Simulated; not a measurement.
# B₂H₃SClO: trial inputs and their diagnosis

Aim: try 3 inputs for B₂H₃SClO as typed, read how each ends, and find what has to change.

The runs use an electronic-structure code, Gaussian basis; the settings change from run to run.

## (1) The relaxed structure

The geometry comes from an earlier relaxation with PBE0-D4/def2-TZVP; it is a stationary point, not always the lowest conformer.

SMILES `BSB(O)Cl`, 8 atoms, charge 0, spin multiplicity 1.

Atoms are counted from 1 here; the program's logs count them from 0.

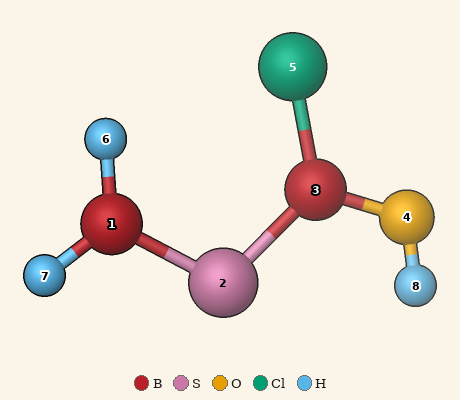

The structure; boron red, sulfur pink, oxygen amber, chlorine teal, hydrogen blue; atoms are numbered from 1 in the order of the file.

## (2) Try 1

in.yaml reads:

```yaml
crystal:
  periodic: [false, false, false]
  atoms:
    - {symbol: B, position_ang: [-0.601092, 0.068015, 1.732804]}
    - {symbol: S, position_ang: [-1.055189, 0.059565, -0.068713]}
    - {symbol: B, position_ang: [0.693012, -0.049628, -0.983004]}
    - {symbol: O, position_ang: [0.623348, -0.083158, -2.237550]}
    - {symbol: Cl, position_ang: [2.200938, -0.199016, -0.139815]}
    - {symbol: H, position_ang: [0.319028, 0.075334, 2.164065]}
    - {symbol: H, position_ang: [-1.802639, 0.177399, 2.445956]}
    - {symbol: H, position_ang: [-0.227354, 0.007870, -2.703183]}
basis:
  gaussian: {orbitals: pcseg-2}
hamiltonian: {xc: {name: PBE-QIDH}}
scf: {lower_state_search: full}
kpoints: {mp_grid: {grid: [2, 2, 2]}}
output: {forces: true}
```

Started as:

```console
$ dft run in.yaml --threads 2 --pin off --events-out ev --progress --plain --max-ram 4352MiB
```

Output:

```text
Error: invalid value for `basis.gaussian`: such a run doesn't read kpoints; remove what it names
```

Run time: 0.05 s. Hardware: 2 threads of Intel Xeon Platinum 8488C, shared host.

Diagnosis: Refused before any calculation. The input holds a key that doesn't belong there. Its coordinates are also moved off the relaxed structure. To mend it, remove the key, or spell it as the input reference has it.

## (3) Try 2

in.yaml reads:

```yaml
crystal:
  periodic: [false, false, false]
  atoms:
    - {symbol: B, position_ang: [-0.692378, 0.046878, 1.667940]}
    - {symbol: S, position_ang: [-1.023947, 0.057740, -0.080391]}
    - {symbol: B, position_ang: [0.593690, -0.049385, -0.954877]}
    - {symbol: O, position_ang: [0.593226, -0.057256, -2.300497]}
    - {symbol: Cl, position_ang: [2.142790, -0.141201, -0.151491]}
    - {symbol: H, position_ang: [0.415754, -0.020715, 2.088868]}
    - {symbol: H, position_ang: [-1.653838, 0.111612, 2.368170]}
    - {symbol: H, position_ang: [-0.283197, -0.004775, -2.693522]}
basis:
  gaussian: {orbitals: cc-pVTZ-rifit, fitting: {mean_field: cc-pVTZ-jkfit}, nuclear_model: gaussian}
hamiltonian: {xc: {name: r2SCAN}, dispersion: rvv10}
scf: {lower_state_search: off}
output: {forces: true}
```

Same command.

Output, shortened:

```text
Functional definition: r2SCAN+rVV10
  name "r2SCAN+rVV10"
  cite "Furness, Kaplan, Ning, Perdew & Sun, J. Phys. Chem. Lett. 11, 8208 (2020) doi:10.1021/acs.jpclett.0c02405"
  cite "Furness, Kaplan, Ning, Perdew & Sun, J. Phys. Chem. Lett. 11, 9248 (2020) doi:10.1021/acs.jpclett.0c03077"
  cite "Vydrov & Van Voorhis, J. Chem. Phys. 133, 244103 (2010) doi:10.1063/1.3521275"
  cite "Sabatini, Gorni & de Gironcoli, Phys. Rev. B 87, 041108(R) (2013) doi:10.1103/PhysRevB.87.041108"
  cite "Ning et al., Phys. Rev. B 106, 075422 (2022) doi:10.1103/PhysRevB.106.075422"
  parent "r2scan"
[...]
569 factors; integrals over basis functions are off by at most 1.1e1 eV
[...]
mean field -26422.37890764 eV, -971.0045151241 hartree, gradient 3.5e-6 eV, S^2 0.000000; 0 other end points of the search recorded, 0 dependent functions left out
[...]
Total energy: -26422.37891252 eV, -971.0045153033 hartree
Atom 0 at    -0.692378     0.046878     1.667940 Å, force    -0.003294    -0.000410    -0.084992 eV/Å
Atom 1 at    -1.023947     0.057740    -0.080391 Å, force     0.115240    -0.007329     0.147272 eV/Å
Atom 2 at     0.593690    -0.049385    -0.954877 Å, force     0.421020    -0.027866    -0.818845 eV/Å
Atom 3 at     0.593226    -0.057256    -2.300497 Å, force    -0.276174     0.022435     1.064598 eV/Å
Atom 4 at     2.142790    -0.141201    -0.151491 Å, force    -0.567578     0.033380    -0.168834 eV/Å
Atom 5 at     0.415754    -0.020715     2.088868 Å, force    -0.236927     0.014521    -0.088569 eV/Å
Atom 6 at    -1.653838     0.111612     2.368170 Å, force     0.316617    -0.021050    -0.195368 eV/Å
Atom 7 at    -0.283197    -0.004775    -2.693522 Å, force     0.231094    -0.013682     0.144738 eV/Å
Dipole moment:    -0.201469     0.010943    -0.269771 e Å
Checks for a lower state left out: stability, starts, cluster_reference, orbital_swaps, neighbouring_geometries, increment
```

Run time: 7.5 s. Hardware: 2 threads of Intel Xeon Platinum 8488C, shared host; peak memory 1.1 GiB.

What is wrong: It ended without an error, which proves nothing about the input. The set cc-pVTZ-rifit is made for fitting, not for orbitals. Its energy is that of an unsuitable basis. Fix: name an orbital basis such as cc-pVTZ, and keep the fitting set for the fitting key.

## (4) Try 3

in.yaml reads:

```yaml
crystal:
  periodic: [false, false, false]
  atoms:
    - {symbol: B, position_ang: [-0.692378, 0.046878, 1.667940]}
    - {symbol: S, position_ang: [-1.023947, 0.057740, -0.080391]}
    - {symbol: B, position_ang: [0.593690, -0.049385, -0.954877]}
    - {symbol: O, position_ang: [0.593226, -0.057256, -2.300497]}
    - {symbol: Cl, position_ang: [2.142790, -0.141201, -0.151491]}
    - {symbol: H, position_ang: [0.415754, -0.020715, 2.088868]}
    - {symbol: H, position_ang: [-1.653838, 0.111612, 2.368170]}
    - {symbol: H, position_ang: [-0.283197, -0.004775, -2.693522]}
basis:
  gaussian: {orbitals: cc-pVTZ-PP}
total_charge: 1
magnetization: {spin_polarized: true, initial_magnetization: 1}
hamiltonian: {xc: {name: B97M-V}, pseudopotentials: {relativity: none}}
scf: {lower_state_search: full}
output: {forces: true}
```

The command is unchanged.

Output:

```text
Functional definition: B97M-V
  name "B97M-V"
  cite "Mardirossian & Head-Gordon, J. Chem. Phys. 142, 074111 (2015) doi:10.1063/1.4907719"
  cite "Becke, J. Chem. Phys. 107, 8554 (1997) doi:10.1063/1.475007"
  cite "Vydrov & Van Voorhis, J. Chem. Phys. 133, 244103 (2010) doi:10.1063/1.3521275"
  # Of w^i u^j: cxij and so on, Table III.
  parameter cx00 = 1.000
  parameter cx01 = 1.308
  parameter cx02 = 1.901
  parameter cx10 = 0.416
  parameter cx11 = 3.070
  parameter css00 = 1.000
  parameter css02 = -1.855
  parameter css10 = -5.668
  parameter css32 = -20.497
  parameter css42 = -20.364
  parameter cos00 = 1.000
  parameter cos01 = 1.573
  parameter cos03 = -6.298
  parameter cos10 = 2.535
  parameter cos32 = -6.427
  parameter b = 6.0
  parameter c = 0.01
  gx(w, u) = cx00 + cx01*u + cx02*u^2 + (cx10 + cx11*u)*w
  gss(w, u) = css00 + css02*u^2 + css10*w + (css32*w^3 + css42*w^4)*u^2
  gos(w, u) = cos00 + cos01*u + cos03*u^3 + cos10*w + cos32*w^3*u^2
  exchange = spin_sum(e_x_unif_s*gx(b97_w, b97_u_x))
  correlation = spin_sum(e_c_pw_mod_same_spin*gss(b97_w, b97_u_same))
      + integral(e_c_pw_mod_opposite_spin*gos(b97_w_opposite, b97_u_opposite)) + vv10(b, c)
Error: <dir> the basis set cc-pVTZ-PP has no functions for B
```

It took 0.05 s on 2 threads of Intel Xeon Platinum 8488C, shared host.

**Diagnosis.** The program refused the input. The basis set is misnamed or doesn't suit the job. It also asks for charge 1 and multiplicity 2, another species or state than the molecule above. Fix: name an orbital basis set that the library holds for every element here, and set charge and spin to those of the species named.

## (5) How the tries ended

| try | level | ended | cause | time |
| --- | --- | --- | --- | --- |
| 1 | PBE-QIDH/pcseg-2 | refused | the input holds a key that doesn't belong there | 0.05 s |
| 2 | r2SCAN/cc-pVTZ-rifit | converged | the set cc-pVTZ-rifit is made for fitting, not for orbitals | 7.5 s |
| 3 | B97M-V/cc-pVTZ-PP | refused | the basis set is misnamed or doesn't suit the job | 0.05 s |

In words: 2 refused, 1 converged. A refusal costs next to no computing time. The dangerous case is the input that converges on a wrong geometry, charge, spin, basis or grid: often only a look at the input shows it.
